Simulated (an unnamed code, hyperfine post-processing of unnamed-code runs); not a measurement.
## Hyperfine shifts in MnF2 from spin-polarised DFT

How far does Mn shift the 19F resonances of MnF2 at 320 K?

Method: DFT, PBEsol+U, plane-wave PAW, default files (PAW set soft_2), collinear spin, scalar-relativistic, in the unnamed code.

### 1. The structure

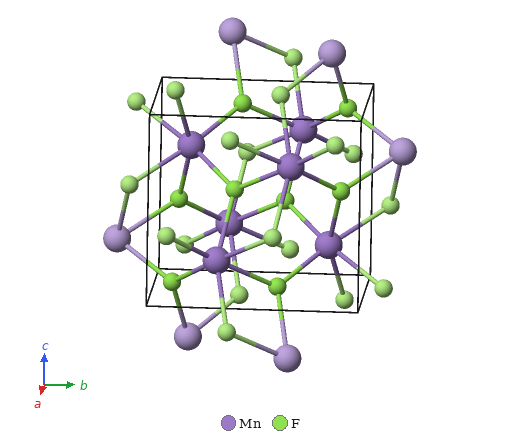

The starting structure, seen slightly off an axis (manganese light purple, fluorine green). Some periodic images of atoms are drawn too.

The cell is a computed entry of the Materials Project; it need not be the form that is stable at ambient conditions. The atoms were relaxed beforehand at this level of theory at fixed cell, with all moments parallel.

### 2. All moments parallel

With all Mn moments parallel, the spin density at each nucleus is that of the fully magnetised paramagnet. A Hubbard U holds the open shell closer to the ion than the plain functional does, which changes how much spin reaches the ligands.

input.yaml

```yaml
crystal:
  lattice:
    - [4.93776393, 0.0, 0.0]
    - [0.0, 5.80696703, 0.0]
    - [0.0, 0.0, 5.36183097]
  atoms:
    - { symbol: Mn, position: [0.0, 0.67124219, 0.75], spin: 5.0 }
    - { symbol: Mn, position: [0.5, 0.82875781, 0.25], spin: 5.0 }
    - { symbol: Mn, position: [0.0, 0.32875781, 0.25], spin: 5.0 }
    - { symbol: Mn, position: [0.5, 0.17124219, 0.75], spin: 5.0 }
    - { symbol: F, position: [0.27057272, 0.89524854, 0.92206764] }
    - { symbol: F, position: [0.77057272, 0.60475146, 0.07793236] }
    - { symbol: F, position: [0.22942728, 0.60475146, 0.42206764] }
    - { symbol: F, position: [0.72942728, 0.89524854, 0.57793236] }
    - { symbol: F, position: [0.27057272, 0.10475146, 0.42206764] }
    - { symbol: F, position: [0.77057272, 0.39524854, 0.57793236] }
    - { symbol: F, position: [0.22942728, 0.39524854, 0.92206764] }
    - { symbol: F, position: [0.72942728, 0.10475146, 0.07793236] }
magnetization:
  spin_polarized: true
kpoints:
  mp_grid: { grid: [5, 4, 4] }
scf:
  lower_state_search: "off"
  occupations: { method: fermi_dirac, width: 0.02 }
hamiltonian:
  xc: pbesol
  hubbard: [{ species: Mn, l: d, u_eff: 3.9 }]
output:
  efg: { contact_densities: true, quadrupole_moments_barn: { Mn: 0.33 } }
  forces: false
  write_density: true
  write_potential: true
  elf: true
  volumetric_format: npy
```

The run is started by

```console
> dft run input.yaml --threads 4 --pin off --max-ram 8192MiB --backend cpu --events-out ev --progress --plain --runs-dir out
```

Numbers of over 12 decimals in the logs are rounded to 6 here.

The program printed:

```text
[a pick of lines, long numbers rounded; other set-up, energy and force rows are left out]
Functional definition: PBEsol
Crystal: 12 atoms, lattice volume = 153.742 Å³
Basis set: ecut = 420 eV, 2999 PW (Γ)
Symmetry: 8 space group operations
Magnetic group: BNS 60.417 (UNI 515), of the structure as read, at distance tolerance 5.4e-5 Å
k-points: 27 of 80
Functional: x = pbesol(κ = 0.804, μ = 0.123457), c = pbesol(β = 0.046)
SCF iter   1: F=—  HF=-21921.316675 eV  |F-HF|=—  |Δ(HF+E_count)|=         —  Δρ=4.84e-1 (↑2.16e-1 ↓4.84e-1)  dr2=6.87e2  dr2_m=3.71e1  M=8.807 μB ∫|m|=8.807 μB  β_m=0.30  ethr=3.10e-3  ⟨swp⟩=5.6  Hψ=15869  notcnv=0  defer=47
preconditioner: auto → Kerker (q_TF=auto, 2.603 Å⁻¹)  [metal: Δε(μ)=0.003 eV  Ē_g=13.538 eV  σ=0.020 eV  W_gap=0.04  n_scr=44 (ndim 8)  ℏωp=27.4 eV  f_vac=0.046  D(μ)=24.01/eV (n_scr^D=384)]
SCF iter   2: F=—  HF=-21883.783292 eV  |F-HF|=—  |Δ(HF+E_count)|=    3.75e1  Δρ=7.36e-2 (↑7.36e-2 ↓7.18e-2)  dr2=1.51e1  dr2_m=2.53e-1  M=20.000 μB ∫|m|=20.000 μB  β_m=0.30  ethr=3.10e-3  ⟨swp⟩=4.0  Hψ=11474  notcnv=0  defer=519
preconditioner: auto → Resta (q_TF=auto, 2.603 Å⁻¹)  ε∞=3.9  [insulator: Δε(μ)=2.696 eV  Ē_g=16.145 eV  σ=0.020 eV  W_gap=1.00  n_scr=44 (ndim 8)  ℏωp=27.4 eV  f_vac=0.032  D(μ)=0.00/eV (n_scr^D=0)  ε∞_Penn≈3.9]
SCF iter   3: F=—  HF=-21880.560121 eV  |F-HF|=—  |Δ(HF+E_count)|=    3.22e0  Δρ=3.94e-2 (↑3.75e-2 ↓3.94e-2)  dr2=3.99e0  dr2_m=2.00e-1  M=20.000 μB ∫|m|=20.000 μB  β_m=0.30  ethr=3.10e-3  ⟨swp⟩=2.6  Hψ=9206  notcnv=0  defer=526
SCF iter   4: F=—  HF=-21880.195726 eV  |F-HF|=—  |Δ(HF+E_count)|=   3.64e-1  Δρ=2.17e-2 (↑1.95e-2 ↓2.17e-2)  dr2=1.01e0  dr2_m=1.54e-1  M=20.000 μB ∫|m|=20.000 μB  β_m=0.46  ethr=3.10e-3  ⟨swp⟩=3.1  Hψ=8692  notcnv=0  defer=542
SCF iter   5: F=—  HF=-21880.796833 eV  |F-HF|=—  |Δ(HF+E_count)|=   6.01e-1  Δρ=8.02e-3 (↑6.74e-3 ↓8.02e-3)  dr2=1.73e-1  dr2_m=2.50e-2  M=20.000 μB ∫|m|=20.000 μB  β_m=0.66  ethr=8.70e-4  ⟨swp⟩=3.0  Hψ=8355  notcnv=0  defer=530
SCF iter   6: F=—  HF=-21881.010947 eV  |F-HF|=—  |Δ(HF+E_count)|=   2.14e-1  Δρ=2.77e-3 (↑2.77e-3 ↓1.55e-3)  dr2=1.52e-2  dr2_m=1.22e-3  M=20.000 μB ∫|m|=20.001 μB  β_m=0.80  ethr=1.49e-4  ⟨swp⟩=2.6  Hψ=8386  notcnv=0  defer=530
SCF iter   7: F=—  HF=-21881.017982 eV  |F-HF|=—  |Δ(HF+E_count)|=   7.04e-3  Δρ=1.01e-3 (↑1.01e-3 ↓8.11e-4)  dr2=3.60e-3  dr2_m=2.15e-4  M=20.000 μB ∫|m|=20.001 μB  β_m=0.72  ethr=1.31e-5  ⟨swp⟩=3.0  Hψ=8866  notcnv=0  defer=526
SCF iter   8: F=—  HF=-21881.018341 eV  |F-HF|=—  |Δ(HF+E_count)|=   3.59e-4  Δρ=2.58e-4 (↑2.58e-4 ↓2.20e-4)  dr2=4.58e-4  dr2_m=4.93e-6  M=20.000 μB ∫|m|=20.001 μB  β_m=0.86  ethr=3.11e-6  ⟨swp⟩=2.1  Hψ=7127  notcnv=0  defer=526
SCF iter   9: F=—  HF=-21881.019170 eV  |F-HF|=—  |Δ(HF+E_count)|=   8.28e-4  Δρ=7.62e-5 (↑7.62e-5 ↓4.61e-5)  dr2=1.80e-5  dr2_m=2.65e-6  M=20.000 μB ∫|m|=20.001 μB  β_m=0.93  ethr=3.95e-7  ⟨swp⟩=2.1  Hψ=6578  notcnv=0  defer=526
SCF iter  10: F=—  HF=-21881.019212 eV  |F-HF|=—  |Δ(HF+E_count)|=   4.24e-5  Δρ=3.12e-5 (↑3.12e-5 ↓1.12e-5)  dr2=1.43e-6  dr2_m=2.74e-7  M=20.000 μB ∫|m|=20.001 μB  β_m=0.96  ethr=1.55e-8  ⟨swp⟩=2.0  Hψ=6472  notcnv=0  defer=526
iter 11 met the thresholds in force, and the SCF goes on: an eigenvalue changes by 0.07 meV, over its tolerance of 0.06 meV (output.eigenvalues, Limitations)
SCF iter  11: F=-21881.019214 eV  HF=-21881.019214 eV  |F-HF|=1.50e-7  |Δ(HF+E_count)|=   1.98e-6  Δρ=4.53e-6 (↑4.53e-6 ↓3.07e-6)  dr2=7.11e-8  dr2_m=3.80e-9  M=20.000 μB ∫|m|=20.001 μB  β_m=0.98  ethr=8.62e-11  ⟨swp⟩=8.7  Hψ=20138  notcnv=0
SCF iter  12: F=-21881.019214 eV  HF=-21881.019214 eV  |F-HF|=9.17e-10  |Δ(HF+E_count)|=   1.75e-7  Δρ=3.15e-7 (↑3.15e-7 ↓3.07e-7)  dr2=5.58e-10  dr2_m=1.19e-11  M=20.000 μB ∫|m|=20.001 μB  ethr=6.13e-11  ⟨swp⟩=2.0  Hψ=12625  notcnv=0
SCF 1 converged in 12 iterations: F = -21881.019214 eV  dr2 = 5.58e-10
SCF converged after 12 iterations
an eigenvalue changed by more than its tolerance at an iteration that met the thresholds in force, so the SCF went on 1 time: the last check found none over its tolerance
Magnetization: 20.0000 μB (68.0000 up, 48.0000 down)
Absolute magnetization: 20.0008 μB (∫|ρ↑−ρ↓|, with the PAW one-centre terms)
Per-site moments (μB) at R_I (Å): [(4.200667, 0.858181), (4.200667, 0.858181), (4.200667, 0.858181), (4.200667, 0.858181), (0.067969, 0.858181), (0.067969, 0.858181), (0.067969, 0.858181), (0.067969, 0.858181), (0.067969, 0.858181), (0.067969, 0.858181), (0.067969, 0.858181), (0.067969, 0.858181)]
Free energy (F): -21881.019214 eV
Fermi energy:    7.185351 eV
--- PAW observables at the nuclei: V_zz in 10²¹ V/m², potentials from the cell's mean, atoms counted from 1 ---
  atom   1  Mn V_zz =    -1.210004   η = 0.0226   by run symmetry: allowed   C_q = -9.6551 MHz
            electrostatic potential = -3026.086182 V   contact ρ = 87570.098597 e/Å³   contact ρ_s (e/Å³): all electrons -4.847508, valence +5.264325
  atom   2  Mn V_zz =    -1.210004   η = 0.0226   by run symmetry: allowed   C_q = -9.6551 MHz
            electrostatic potential = -3026.086182 V   contact ρ = 87570.098597 e/Å³   contact ρ_s (e/Å³): all electrons -4.847508, valence +5.264325
  atom   3  Mn V_zz =    -1.210004   η = 0.0226   by run symmetry: allowed   C_q = -9.6551 MHz
            electrostatic potential = -3026.086182 V   contact ρ = 87570.098597 e/Å³   contact ρ_s (e/Å³): all electrons -4.847508, valence +5.264325
  atom   4  Mn V_zz =    -1.210004   η = 0.0226   by run symmetry: allowed   C_q = -9.6551 MHz
            electrostatic potential = -3026.086182 V   contact ρ = 87570.098597 e/Å³   contact ρ_s (e/Å³): all electrons -4.847508, valence +5.264325
  atom   5  F  V_zz =    -5.861065   η = 0.5395   by run symmetry: allowed
            electrostatic potential = -736.889776 V   contact ρ = 3109.210734 e/Å³   contact ρ_s (e/Å³): all electrons +1.131904, valence +1.314159
  atom   6  F  V_zz =    -5.861065   η = 0.5395   by run symmetry: allowed
            electrostatic potential = -736.889776 V   contact ρ = 3109.210734 e/Å³   contact ρ_s (e/Å³): all electrons +1.131904, valence +1.314159
  atom   7  F  V_zz =    -5.861065   η = 0.5395   by run symmetry: allowed
            electrostatic potential = -736.889776 V   contact ρ = 3109.210734 e/Å³   contact ρ_s (e/Å³): all electrons +1.131904, valence +1.314159
  atom   8  F  V_zz =    -5.861065   η = 0.5395   by run symmetry: allowed
            electrostatic potential = -736.889776 V   contact ρ = 3109.210734 e/Å³   contact ρ_s (e/Å³): all electrons +1.131904, valence +1.314159
  atom   9  F  V_zz =    -5.861065   η = 0.5395   by run symmetry: allowed
            electrostatic potential = -736.889776 V   contact ρ = 3109.210734 e/Å³   contact ρ_s (e/Å³): all electrons +1.131904, valence +1.314159
  atom  10  F  V_zz =    -5.861065   η = 0.5395   by run symmetry: allowed
            electrostatic potential = -736.889776 V   contact ρ = 3109.210734 e/Å³   contact ρ_s (e/Å³): all electrons +1.131904, valence +1.314159
  atom  11  F  V_zz =    -5.861065   η = 0.5395   by run symmetry: allowed
            electrostatic potential = -736.889776 V   contact ρ = 3109.210734 e/Å³   contact ρ_s (e/Å³): all electrons +1.131904, valence +1.314159
  atom  12  F  V_zz =    -5.861065   η = 0.5395   by run symmetry: allowed
            electrostatic potential = -736.889776 V   contact ρ = 3109.210734 e/Å³   contact ρ_s (e/Å³): all electrons +1.131904, valence +1.314159
--- Band table (eV; the first three rows and the last of 54) ---
  k-point 0 ↑: bands = ["-73.8010", "-73.8005", "-73.8000", "-73.7999", "-42.7064", "-42.7052", "-42.7027", "-42.7009", "-42.7003", "-42.7000", "-42.6977", "-42.6956", "-42.6791", "-42.6764", "-42.6743", "-42.6729", "-16.9876", "-16.5726", "-16.5092", "-16.4990", "-16.4633", "-16.4278", "-16.4108", "-16.3743", "-0.7639", "-0.4823", "-0.4297", "-0.1885", "-0.1160", "-0.0068", "0.0182", "0.2929", "0.2994", "0.6817", "0 [...]
  k-point 1 ↑: bands = ["-73.8008", "-73.8005", "-73.8001", "-73.8001", "-42.7072", "-42.7055", "-42.7044", "-42.7018", "-42.6987", "-42.6979", "-42.6969", "-42.6959", "-42.6790", "-42.6757", "-42.6756", "-42.6733", "-16.9269", "-16.6111", "-16.5605", "-16.4844", "-16.4600", "-16.4321", "-16.4005", "-16.3737", "-0.7010", "-0.5360", "-0.4455", "-0.1363", "-0.1328", "0.1047", "0.1517", "0.2480", "0.4172", "0.4271", "0. [...]
  k-point 2 ↑: bands = ["-73.8004", "-73.8004", "-73.8003", "-73.8003", "-42.7075", "-42.7075", "-42.7029", "-42.7029", "-42.6969", "-42.6969", "-42.6964", "-42.6964", "-42.6779", "-42.6779", "-42.6744", "-42.6744", "-16.7758", "-16.7758", "-16.5264", "-16.5264", "-16.4426", "-16.4426", "-16.3821", "-16.3821", "-0.6614", "-0.6614", "-0.3244", "-0.3244", "0.1092", "0.1092", "0.3556", "0.3556", "0.5456", "0.5456", "0.7 [...]
  k-point 26 ↓: bands = ["-68.7240", "-68.7240", "-68.7240", "-68.7240", "-37.7237", "-37.7237", "-37.7233", "-37.7233", "-37.7109", "-37.7109", "-37.7105", "-37.7105", "-37.6857", "-37.6857", "-37.6856", "-37.6856", "-16.4159", "-16.4159", "-16.4124", "-16.4124", "-16.2614", "-16.2614", "-16.2576", "-16.2576", "0.4587", "0.4587", "0.5161", "0.5161", "1.2102", "1.2102", "1.2726", "1.2726", "1.7289", "1.7289", "1.7894 [...]
Occupation matrices written to <dir>
```

The job ended after 23 s (4 threads of Arm Neoverse V1, shared host; peak memory 0.97 GiB; 89 s of CPU time).

The cell holds 20.00 μB on 4 Mn, so S = 2.50. The contact field is B = (2μ₀/3) μB ρ_s, 7.769 T for 1 e/Å³, and A_iso = γB/(2πS) sums over all ions. The valence part leaves out the polarisation of the shells that the files keep in the core (H has none; for Li and Na most or all inner electrons count as valence):

| site | atom | atoms in cell | links to Mn | field (T) | valence part (T) | A_iso (MHz) |
| --- | --- | --- | --- | --- | --- | --- |
| F | 5 | 8 | bonded to 3 Mn at 2.08 to 2.17 Å | 8.79 | 10.2 | 141 |

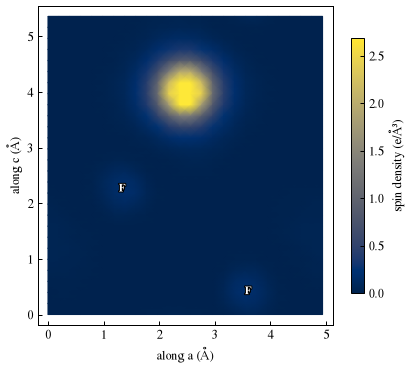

Spin density in the ac plane at fractional y = 0.105, with atoms of F within 0.2 Å of it.

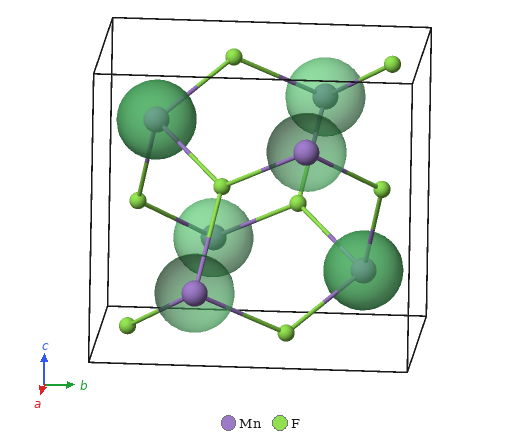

Surface of spin density = 0.65 e/Å³, which holds about 70 % of the integral of its size.

### 3. Spin flips

Above the ordering point the moments are not free: their couplings set the Weiss constant, which scales every shift. Reversing one ion measures these couplings, and shows at once how much of each shift that ion sends.

Edit input.yaml of step 2 so:

```diff
@@ -6,6 +6,6 @@
   atoms:
-    - { symbol: Mn, position: [0.0, 0.67124219, 0.75], spin: 5.0 }
-    - { symbol: Mn, position: [0.5, 0.82875781, 0.25], spin: 5.0 }
-    - { symbol: Mn, position: [0.0, 0.32875781, 0.25], spin: 5.0 }
-    - { symbol: Mn, position: [0.5, 0.17124219, 0.75], spin: 5.0 }
+    - { symbol: Mn, position: [0.0, 0.67124219, 0.75], spin: -4.2 }
+    - { symbol: Mn, position: [0.5, 0.82875781, 0.25], spin: 4.2 }
+    - { symbol: Mn, position: [0.0, 0.32875781, 0.25], spin: 4.2 }
+    - { symbol: Mn, position: [0.5, 0.17124219, 0.75], spin: 4.2 }
     - { symbol: F, position: [0.27057272, 0.89524854, 0.92206764] }
@@ -31,5 +31 @@
   forces: false
-  write_density: true
-  write_potential: true
-  elf: true
-  volumetric_format: npy
```

The program printed:

```text
[a pick of lines, long numbers rounded; other set-up, energy and force rows are left out]
[...]
atom   1  Mn V_zz =    -1.217613   η = 0.0179   by run symmetry: allowed   C_q = -9.7158 MHz
[...]
atom   2  Mn V_zz =    -1.212216   η = 0.0284   by run symmetry: allowed   C_q = -9.6727 MHz
[...]
atom   3  Mn V_zz =    -1.216546   η = 0.0113   by run symmetry: allowed   C_q = -9.7073 MHz
[...]
atom   4  Mn V_zz =    -1.210037   η = 0.0164   by run symmetry: allowed   C_q = -9.6553 MHz
[...]
atom   5  F  V_zz =    -5.905682   η = 0.5412   by run symmetry: allowed
[...]
atom   6  F  V_zz =    -5.896609   η = 0.5257   by run symmetry: allowed
[...]
atom   7  F  V_zz =    -5.896609   η = 0.5257   by run symmetry: allowed
[...]
atom   8  F  V_zz =    -5.905682   η = 0.5412   by run symmetry: allowed
[...]
atom   9  F  V_zz =    -5.865071   η = 0.5393   by run symmetry: allowed
[...]
atom  10  F  V_zz =    -5.896202   η = 0.5185   by run symmetry: allowed
[...]
atom  11  F  V_zz =    -5.896202   η = 0.5185   by run symmetry: allowed
[...]
atom  12  F  V_zz =    -5.865071   η = 0.5393   by run symmetry: allowed
[...]
Occupation matrices written to <dir>
```

Wall time 31 s (4 threads); peak memory 1 GiB.

The parallel state has -21881.0192 eV at zero smearing. Each flip reverses one ion with all its periodic images. It gives an energy and, by half the change of the contact field, the share of that set of ions in each shift at 320 K (ppm; atoms of one site can get unlike shares):

```csv
atom reversed,energy (eV),change (meV),F
Mn1,-21881.0582,-39.0,686 / 14100 / 14200
```

In mean-field theory Θ = ΔE (S + 1) / (6 S k_B): Θ = -106 K. Couplings between an ion and its own images are missing, but in this cell they lie beyond the nearest magnetic neighbours. Θ = 0 is used for the shifts.

### 4. Other levels of theory

Spin transfer to the ligands hangs on how far the functional delocalises the open shell, so other levels show how much the fields depend on it.

Contact fields (T) with all moments parallel; times on 4 threads of Arm Neoverse V1, shared host. HSE06 ran on a 3×3×3 mesh, against 5×4×4 for the first row. Each level takes the cutoff that its files ask for.

```csv
level,moment (μB),time,F
PBEsol +U Mn 3.9 eV,20.00,23 s,8.79
PBEsol +U Mn 5 eV,20.00,19 s,8.38
r2SCAN,20.00,38 s,11.4
HSE06,20.00,56 s,9.53
```

### 5. From fields to shifts

The shift is δ = B · g μB (S + 1) / (3 k_B (T − Θ)) with g = 2; at 320 K and Θ = 0 K one tesla gives 4898 ppm. The anisotropy is a sum over point dipoles on the Mn ions, scaled alike; on atoms bound to Mn, spin in their own p shell adds an anisotropy that this leaves out.

```csv
site,nucleus,δ_iso (ppm),with the calculated Θ,reduced anisotropy (ppm),asymmetry
F,19F,43100,32400,-5510,0.72
```

The reduced anisotropy is δ_zz − δ_iso, with zz the principal value farthest from δ_iso. The Weiss constant adds its own doubt: exchange couplings from semilocal functionals with a U can miss even their sign, and a Θ lower by 100 K would lower every shift by 24 %.

### 6. Summary of results

* spin of Mn: 2.50
* Weiss constant, mean field (rough, not used): -106 K
* 19F contact shift at 320 K, Θ = 0 K: 43100 ppm

**Reading.** At 320 K the Mn moments shift 19F on F by 43100 ppm, scaled with a pure Curie law. No measured Weiss constant is at hand, and the one from single flips is too rough to scale with, so the shifts are given for a pure Curie law; each 30 K of Θ would move them by about 9 %. The calculated Θ of -106 K would multiply them by 0.75. Over the levels shown that keep the moment, the field at F runs from 8.38 T (PBEsol +U Mn 5 eV) to 11.4 T (r2SCAN). 2 further runs of this session (trial settings, or flips that did not finish) are not shown. All this holds only well above the ordering temperature and the strongest exchange, neither of which is computed. The orbital (chemical) shift and the pseudocontact shift from g anisotropy are not included. For anions bound to the magnetic ion the point-dipole anisotropy lacks the spin in their own p orbitals, and their lines are broad and relax fast. The dipole sum is for a spherical crystallite; bulk susceptibility, which broadens real lines, is left out.

[Logs are printed without paths, hosts, clocks, repeated set-up lines and the standing remarks that a program may print on its own settings, such as how far it seeks lower states.]

[Hosts, paths, dates, database ids (printed as entryN), source tags and the programs' standing remarks are cut or masked in the printed files.]
